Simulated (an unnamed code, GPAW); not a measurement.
# ESR parameters of triclinic BaCuP2O7

What g values does triclinic BaCuP2O7 have, along which axes, and how far do they hang on the level of theory? The results are then compared with published measurements.

Method: DFT, PBEsol+U, plane-wave PAW, PAW set soft_1, collinear spin, scalar-relativistic, in the unnamed code.

### 1. Starting point

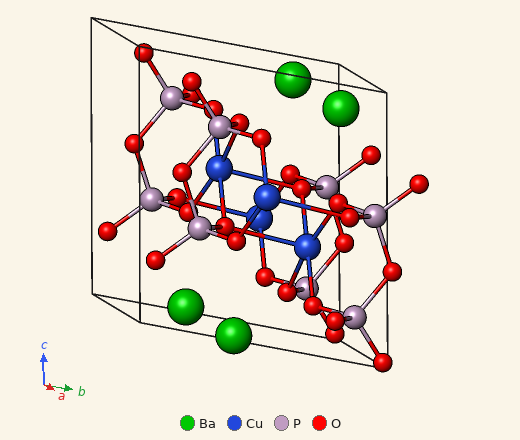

The starting structure, seen slightly off an axis (barium green, copper blue, phosphorus pink, oxygen red). 2×1×1 cells are drawn.

The structure is an entry of the Crystallography Open Database.

The 2 Cu moments of the cell that is run start parallel. In a paramagnet exchange averages the ions' tensors into one line, which the cell's tensor stands for; it tells nothing where the spins pair up instead.

### 2. Ground state and spin-orbit pass

One collinear run gives the spin density; a second pass then couples the two spin channels by spin-orbit coupling for several directions of the moment, which gives orbital moments and direction energies. U = 5 eV on Cu (orthogonalised atomic projectors) is meant to offset the tendency of semilocal functionals to spread the spin.

The input, input.yaml:

```yaml
crystal:
  lattice:
    - [5.231, 0.0, 0.0]
    - [-0.7149725868, 7.3181570904, 0.0]
    - [-0.1097728327, -1.7235199734, 7.3785847442]
  atoms:
    - { symbol: Ba, position: [0.2023, 0.7759, 0.9264] }
    - { symbol: Ba, position: [0.7977, 0.2241, 0.0736] }
    - { symbol: Cu, position: [0.8152, 0.3582, 0.599], spin: 1.0 }
    - { symbol: Cu, position: [0.1848, 0.6418, 0.401], spin: 1.0 }
    - { symbol: P, position: [0.6954, 0.7327, 0.2151] }
    - { symbol: P, position: [0.3046, 0.2673, 0.7849] }
    - { symbol: P, position: [0.7117, 0.813, 0.5971] }
    - { symbol: P, position: [0.2883, 0.187, 0.4029] }
    - { symbol: O, position: [0.9186, 0.6108, 0.2044] }
    - { symbol: O, position: [0.0814, 0.3892, 0.7956] }
    - { symbol: O, position: [0.7308, 0.8794, 0.4079] }
    - { symbol: O, position: [0.2692, 0.1206, 0.5921] }
    - { symbol: O, position: [0.7097, 0.8433, 0.0714] }
    - { symbol: O, position: [0.2903, 0.1567, 0.9286] }
    - { symbol: O, position: [0.4367, 0.6153, 0.2099] }
    - { symbol: O, position: [0.5633, 0.3847, 0.7901] }
    - { symbol: O, position: [0.7742, 0.9802, 0.7473] }
    - { symbol: O, position: [0.2258, 0.0198, 0.2527] }
    - { symbol: O, position: [0.9123, 0.6724, 0.5883] }
    - { symbol: O, position: [0.0877, 0.3276, 0.4117] }
    - { symbol: O, position: [0.4394, 0.7177, 0.5991] }
    - { symbol: O, position: [0.5606, 0.2823, 0.4009] }
magnetization:
  spin_polarized: true
kpoints:
  mp_grid: { grid: [3, 2, 2] }
scf:
  lower_state_search: "off"
  occupations: { method: fermi_dirac, width: 0.01 }
hamiltonian:
  xc: pbesol
  hubbard:
    sites: [{ species: Cu, l: d, u_eff: 5 }]
    projectors: ortho-atomic
  pseudopotentials: { kind: paw, paw: { folder: soft_1 }, xc_functional: pbe }
output:
  forces: true
  eigenstates:
    nscf_kmesh: { grid: [3, 2, 2] }
    top_band: c106
    magnetocrystalline_anisotropy:
      directions: [[1, 0, 0], [0, 1, 0], [0, 0, 1], [1, 1, 0], [1, 0, 1], [0, 1, 1]]
# [... lines on directions and stored grids left out ...]
```

Run with:

```
dft run input.yaml --threads 4 --pin off --max-ram 17408MiB --backend cpu --events-out ev --progress --plain --runs-dir out
```

Numbers of over 12 decimals in the logs are rounded to 6 here.

The program printed:

```text
Engine: dft, aarch64-unknown-linux-gnu
Pseudopotentials: kind: paw
Pseudopotential: Ba, paw, valence charge 10, recommended cutoff 420 eV (normal), soft_1/Ba.paw
Pseudopotential: Cu, paw, valence charge 19, recommended cutoff 420 eV (normal), soft_1/Cu.paw
Pseudopotential: P, paw, valence charge 5, recommended cutoff 420 eV (normal), soft_1/P.paw
Pseudopotential: O, paw, valence charge 6, recommended cutoff 420 eV (normal), soft_1/O.paw
Functional definition: PBEsol
  exchange = pbesol_x
  correlation = pbesol_c
Crystal: 22 atoms, lattice volume = 282.462 Å³
Basis set: ecut = 420 eV, 5541 PW (Γ), exchange–correlation on 72×100×108 points (8 copies of the dense FFT grid, shifted against one another)
Bands: 104, of which v1, the nominal top of the filled ones, is band 81 counted from 1 (80 counted from 0)
Symmetry: 2 space group operations
Space group: P-1 (ITA 2), of the structure as read, at distance tolerance 6.6e-5 Å
Magnetic group: BNS 2.4 (UNI 4), of the structure as read, at distance tolerance 6.6e-5 Å
k-points: 8 of 12
Non-local potential: Ba, projectors of the file, l = 0: 3, l = 1: 2, l = 2: 2, l = 3: 2
Non-local potential: Cu, projectors of the file, l = 0: 3, l = 1: 2, l = 2: 3, l = 3: 1
Non-local potential: P, projectors of the file, l = 0: 2, l = 1: 2, l = 2: 1
Non-local potential: O, projectors of the file, l = 0: 2, l = 1: 2, l = 2: 1
PAW form: soft (Blöchl's): semilocal exchange-correlation on the pseudo side does not see the compensation charge
PAW frozen core: Ba, regenerated for the run's functional, and the local potential with it (the file was generated under x = pbe(κ = 0.804, μ = 0.219515), c = pbe(β = 0.066725))
PAW frozen core: Cu, regenerated for the run's functional, and the local potential with it (the file was generated under x = pbe(κ = 0.804, μ = 0.219515), c = pbe(β = 0.066725))
PAW frozen core: P, regenerated for the run's functional, and the local potential with it (the file was generated under x = pbe(κ = 0.804, μ = 0.219515), c = pbe(β = 0.066725))
PAW frozen core: O, regenerated for the run's functional, and the local potential with it (the file was generated under x = pbe(κ = 0.804, μ = 0.219515), c = pbe(β = 0.066725))
PAW one-centre angular grid: Ba, 194 points (default); XC on 64 Gauss nodes
PAW one-centre angular grid: Cu, 590 points (default); XC on 64 Gauss nodes
PAW one-centre angular grid: P, 110 points (default); XC on 64 Gauss nodes
PAW one-centre angular grid: O, 110 points (default); XC on 64 Gauss nodes
Initial density: superposition of atomic densities (chi_scale 0.1, normalization cell, long waves kept (reshape's long-wave potential 0.21 eV rms))
Starting moments: Σ|m| = 2 μB on 2 of 22 sites
Initial wavefunctions: pseudopotential atomic-orbital guess
Functional: x = pbesol(κ = 0.804, μ = 0.123457), c = pbesol(β = 0.046)
SCF iter   1: F=—  HF=-35737.467414 eV  |F-HF|=—  |Δ(HF+E_count)|=         —  Δρ=9.75e-2 (↑4.37e-2 ↓9.75e-2)  dr2=6.39e1  dr2_m=4.69e0  M=0.087 μB ∫|m|=0.175 μB  β_m=0.30  ethr=3.10e-3  ⟨swp⟩=10.9  Hψ=10147  notcnv=0  defer=161
preconditioner: auto → Kerker (q_TF=auto, 2.487 Å⁻¹)  [metal: Δε(μ)=0.022 eV  Ē_g=13.272 eV  σ=0.010 eV  W_gap=0.44  n_scr=66 (ndim 8)  ℏωp=26.3 eV  f_vac=0.000  D(μ)=9.05/eV (n_scr^D=60)]
spin=Collinear: Kerker preconditioning applied to the charge; magnetization (m = ρ↑ − ρ↓) channel mixes plain (no charge-response kernel on spin).
SCF iter   2: F=—  HF=-35732.011194 eV  |F-HF|=—  |Δ(HF+E_count)|=    5.46e0  Δρ=3.54e-2 (↑3.54e-2 ↓3.40e-2)  dr2=1.76e1  dr2_m=6.40e-1  M=1.156 μB ∫|m|=1.211 μB  β_m=0.30  ethr=3.10e-3  ⟨swp⟩=3.1  Hψ=3473  notcnv=0  defer=232
SCF iter   3: F=—  HF=-35730.212669 eV  |F-HF|=—  |Δ(HF+E_count)|=    1.80e0  Δρ=2.46e-2 (↑2.07e-2 ↓2.46e-2)  dr2=1.12e1  dr2_m=2.16e-1  M=1.879 μB ∫|m|=1.933 μB  β_m=0.30  ethr=3.10e-3  ⟨swp⟩=2.8  Hψ=2837  notcnv=0  defer=251
SCF iter   4: F=—  HF=-35728.310610 eV  |F-HF|=—  |Δ(HF+E_count)|=    1.90e0  Δρ=1.56e-2 (↑1.27e-2 ↓1.56e-2)  dr2=3.94e0  dr2_m=1.74e-1  M=2.000 μB ∫|m|=2.076 μB  β_m=1.00  ethr=3.10e-3  ⟨swp⟩=4.9  Hψ=3201  notcnv=0  defer=254
SCF iter   5: F=—  HF=-35728.109767 eV  |F-HF|=—  |Δ(HF+E_count)|=   2.01e-1  Δρ=1.34e-2 (↑8.26e-3 ↓1.34e-2)  dr2=2.82e0  dr2_m=3.58e-2  M=2.000 μB ∫|m|=2.140 μB  β_m=1.00  ethr=2.43e-3  ⟨swp⟩=3.5  Hψ=2131  notcnv=0  defer=251
SCF iter   6: F=—  HF=-35727.603204 eV  |F-HF|=—  |Δ(HF+E_count)|=   5.07e-1  Δρ=1.10e-2 (↑7.33e-3 ↓1.10e-2)  dr2=9.03e-1  dr2_m=1.63e-2  M=2.000 μB ∫|m|=2.133 μB  β_m=0.30  ethr=1.74e-3  ⟨swp⟩=5.3  Hψ=2724  notcnv=0  defer=249
SCF iter   7: F=—  HF=-35727.577940 eV  |F-HF|=—  |Δ(HF+E_count)|=   2.53e-2  Δρ=4.96e-3 (↑4.96e-3 ↓4.94e-3)  dr2=5.76e-1  dr2_m=5.18e-3  M=2.000 μB ∫|m|=2.151 μB  β_m=1.00  ethr=5.57e-4  ⟨swp⟩=3.8  Hψ=2677  notcnv=0  defer=260
SCF iter   8: F=—  HF=-35727.621955 eV  |F-HF|=—  |Δ(HF+E_count)|=   4.40e-2  Δρ=7.49e-3 (↑4.06e-3 ↓7.49e-3)  dr2=2.34e-1  dr2_m=1.05e-2  M=2.000 μB ∫|m|=2.142 μB  β_m=0.30  ethr=3.56e-4  ⟨swp⟩=5.9  Hψ=2924  notcnv=0  defer=266
SCF iter   9: F=—  HF=-35727.638678 eV  |F-HF|=—  |Δ(HF+E_count)|=   1.67e-2  Δρ=4.02e-3 (↑2.93e-3 ↓4.02e-3)  dr2=1.08e-1  dr2_m=1.37e-3  M=2.000 μB ∫|m|=2.147 μB  β_m=1.00  ethr=1.44e-4  ⟨swp⟩=2.1  Hψ=2236  notcnv=0  defer=269
SCF iter  10: F=—  HF=-35727.608739 eV  |F-HF|=—  |Δ(HF+E_count)|=   2.99e-2  Δρ=3.88e-3 (↑1.68e-3 ↓3.88e-3)  dr2=4.02e-2  dr2_m=4.64e-3  M=2.000 μB ∫|m|=2.155 μB  β_m=1.00  ethr=6.65e-5  ⟨swp⟩=3.7  Hψ=2638  notcnv=0  defer=269
[...]
spin-set hold released at iteration 13 (site moments contracting): the magnetisation degrees of freedom join the quasi-Newton model from the next iteration; the mixer history was flushed
[...]
SCF iter  16: F=—  HF=-35727.678486 eV  |F-HF|=—  |Δ(HF+E_count)|=   1.64e-3  Δρ=3.45e-4 (↑3.45e-4 ↓2.29e-4)  dr2=1.70e-3  dr2_m=4.37e-5  M=2.000 μB ∫|m|=2.151 μB  β_m=0.76  ethr=5.25e-6  ⟨swp⟩=2.9  Hψ=2856  notcnv=0  defer=269
SCF iter  17: F=—  HF=-35727.678444 eV  |F-HF|=—  |Δ(HF+E_count)|=   4.26e-5  Δρ=9.83e-5 (↑9.83e-5 ↓8.70e-5)  dr2=4.75e-4  dr2_m=4.98e-6  M=2.000 μB ∫|m|=2.150 μB  β_m=0.88  ethr=1.05e-6  ⟨swp⟩=2.2  Hψ=2124  notcnv=0  defer=269
SCF iter  18: F=—  HF=-35727.678372 eV  |F-HF|=—  |Δ(HF+E_count)|=   7.16e-5  Δρ=7.36e-5 (↑7.20e-5 ↓7.36e-5)  dr2=1.40e-4  dr2_m=2.73e-7  M=2.000 μB ∫|m|=2.150 μB  β_m=0.90  ethr=2.93e-7  ⟨swp⟩=2.1  Hψ=2221  notcnv=0  defer=269
SCF iter  19: F=—  HF=-35727.678350 eV  |F-HF|=—  |Δ(HF+E_count)|=   2.26e-5  Δρ=4.80e-5 (↑4.66e-5 ↓4.80e-5)  dr2=5.75e-5  dr2_m=1.05e-7  M=2.000 μB ∫|m|=2.150 μB  β_m=0.95  ethr=8.66e-8  ⟨swp⟩=2.1  Hψ=2542  notcnv=0  defer=269
SCF iter  20: F=—  HF=-35727.678293 eV  |F-HF|=—  |Δ(HF+E_count)|=   5.63e-5  Δρ=3.27e-5 (↑2.93e-5 ↓3.27e-5)  dr2=1.66e-5  dr2_m=3.58e-7  M=2.000 μB ∫|m|=2.151 μB  β_m=0.90  ethr=3.55e-8  ⟨swp⟩=3.1  Hψ=2702  notcnv=0  defer=269
SCF iter  21: F=—  HF=-35727.678291 eV  |F-HF|=—  |Δ(HF+E_count)|=   2.62e-6  Δρ=1.85e-5 (↑1.06e-5 ↓1.85e-5)  dr2=3.27e-6  dr2_m=1.11e-7  M=2.000 μB ∫|m|=2.151 μB  β_m=0.95  ethr=1.03e-8  ⟨swp⟩=3.1  Hψ=2638  notcnv=0  defer=269
SCF iter  22: F=—  HF=-35727.678291 eV  |F-HF|=—  |Δ(HF+E_count)|=   8.72e-8  Δρ=9.06e-6 (↑8.50e-6 ↓9.06e-6)  dr2=1.49e-6  dr2_m=6.63e-9  M=2.000 μB ∫|m|=2.151 μB  β_m=0.97  ethr=2.02e-9  ⟨swp⟩=2.2  Hψ=2468  notcnv=0  defer=269
SCF iter  23: F=—  HF=-35727.678291 eV  |F-HF|=—  |Δ(HF+E_count)|=   1.84e-7  Δρ=1.56e-5 (↑4.50e-6 ↓1.56e-5)  dr2=8.98e-7  dr2_m=1.07e-7  M=2.000 μB ∫|m|=2.151 μB  β_m=0.99  ethr=9.21e-10  ⟨swp⟩=2.1  Hψ=2589  notcnv=0  defer=269
SCF iter  24: F=—  HF=-35727.678291 eV  |F-HF|=—  |Δ(HF+E_count)|=   9.55e-8  Δρ=1.24e-5 (↑6.77e-6 ↓1.24e-5)  dr2=7.71e-7  dr2_m=2.71e-8  M=2.000 μB ∫|m|=2.151 μB  β_m=0.77  ethr=5.55e-10  ⟨swp⟩=2.9  Hψ=2855  notcnv=0  defer=269
SCF iter  25: F=-35727.678290 eV  HF=-35727.678290 eV  |F-HF|=5.79e-8  |Δ(HF+E_count)|=   1.95e-7  Δρ=3.38e-6 (↑1.87e-6 ↓3.38e-6)  dr2=8.78e-8  dr2_m=2.51e-9  M=2.000 μB ∫|m|=2.151 μB  ethr=6.17e-11  ⟨swp⟩=33.8  Hψ=19048  notcnv=0
SCF 1 converged in 25 iterations: F = -35727.678290 eV  dr2 = 8.78e-8
  greatest PAW one-centre occupation: 1.000 electrons in one spin orbital (limit 2), on the Cu atom at site 3 (counted from 0), in its partial waves of l = 0
NSCF: frozen V_eff on 8 k-points
Magnetocrystalline anisotropy: 0 of 8 k-points coupled
Magnetocrystalline anisotropy: 8 of 8 k-points coupled
SCF converged after 25 iterations
Magnetization: 2.0000 μB (82.0000 up, 80.0000 down)
Absolute magnetization: 2.1199 μB (∫|ρ↑−ρ↓|, with the PAW one-centre terms)
Spin contamination: 0.0015 ħ² per cell (⟨S²⟩ above its minimum at these occupations)
Per-site moments (μB) at R_I (Å): [(0.000375429, 1.114426), (0.000375429, 1.114426), (0.690012, 0.799803), (0.690012, 0.799803), (0.00207437, 0.617614), (0.00207437, 0.617614), (0.00165582, 0.611194), (0.00165582, 0.611194), (0.047008, 0.631912), (0.047008, 0.631912), (-0.00138432, 0.662156), (-0.00138432, 0.662156), (0.00866635, 0.617614), (0.00866635, 0.617614), (0.054817, 0.630197), (0.054817, 0.630197), (0.012182, 0.611194), (0.012182, 0.611194), (0.048996, 0.633204), (0.048996, 0.633204), (0.055422, 0.629854), (0.055422, 0.629854)]
Free energy (F): -35727.678290 eV
Harris-Foulkes:  -35727.678290 eV  (|F-HF|=5.79e-8)
Internal energy: -35727.678290 eV  (E = F + TS)
E sigma→0 (E₀):  -35727.678290 eV
Fermi energy:    6.787333 eV
[...]
--- Forces (eV/Å), atoms counted from 1 ---
  atom   1  Ba    -0.00933561     0.00317551     0.05460806
  atom   2  Ba     0.00933561    -0.00317551    -0.05460806
  atom   3  Cu     0.06912241     0.03376132    -0.02798027
  atom   4  Cu    -0.06912241    -0.03376132     0.02798027
  atom   5  P     -0.11152584    -0.14856428     0.68364541
  atom   6  P      0.11152584     0.14856428    -0.68364541
  atom   7  P     -0.09610035     0.15094057    -0.41184325
  atom   8  P      0.09610035    -0.15094057     0.41184325
  atom   9  O      0.68020399    -0.49206455    -0.13374254
  atom  10  O     -0.68020399     0.49206455     0.13374254
  atom  11  O     -0.07161384     0.34595563     0.06966849
  atom  12  O      0.07161384    -0.34595563    -0.06966849
  atom  13  O     -0.04865915     0.72389340    -0.79948024
  atom  14  O      0.04865915    -0.72389340     0.79948024
  atom  15  O     -0.49625821    -0.21726462    -0.10746495
  atom  16  O      0.49625821     0.21726462     0.10746495
  atom  17  O      0.03506042     0.69177449     0.83513732
  atom  18  O     -0.03506042    -0.69177449    -0.83513732
  atom  19  O      0.77073566    -0.76005880    -0.16326299
  atom  20  O     -0.77073566     0.76005880     0.16326299
  atom  21  O     -0.62477101    -0.29005177     0.08589420
  atom  22  O      0.62477101     0.29005177    -0.08589420
  max |Σ_I F_I| component: 0.00e0 eV/Å
--- Band table (eV; the first three rows and the last of 16) ---
[...]
Occupation matrices written to <dir>
```

Elapsed: 2.1 min, on 4 threads of Arm Neoverse V1, shared host; peak memory 1.6 GiB.

The cell carries 2.00 μB, S = 1/2 on each ion. Cu (atom 4) has 5 O at 1.94 to 2.34 Å round it and 0.69 μB in its sphere.

Energies and orbital moments by direction:

| direction | energy (meV) | orbital moment (μB) | on atom 4 (μB) |
| --- | --- | --- | --- |
| [1 0 0] | 0.0000 | 0.0936 | 0.0508 |
| [0 1 0] | 1.1173 | 0.2773 | 0.1461 |
| [0 0 1] | 0.0149 | 0.1016 | 0.0520 |
| [1 1 0] | 0.4918 | 0.1748 | 0.0928 |
| [1 0 1] | -0.0159 | 0.0949 | 0.0496 |
| [0 1 1] | 0.5974 | 0.1941 | 0.1015 |

With g(n) = 2.0023 + L(n)/S, L and S summed over the cell's ions (S = 1), fitted to a symmetric tensor, the principal values are:

| g | axis x | axis y | axis z |
| --- | --- | --- | --- |
| 2.0946 | 0.96 | 0.05 | 0.26 |
| 2.1044 | -0.26 | -0.04 | 0.97 |
| 2.2804 | -0.06 | 1.00 | 0.03 |

One ion alone (atom 4, its own sphere) gives 2.101, 2.108, 2.295. The cell's tensor adds the ligands' share.

For S = 1/2 there is no zero-field splitting, so the direction energies aren't used.

(Continued in part 2 of 2.)

[Logs are printed without paths, hosts, clocks, repeated set-up lines and the standing remarks that a program may print on its own settings, such as how far it seeks lower states.]

[Hosts, paths, dates, database ids (printed as entryN), source tags and the programs' standing remarks are cut or masked in the printed files.]
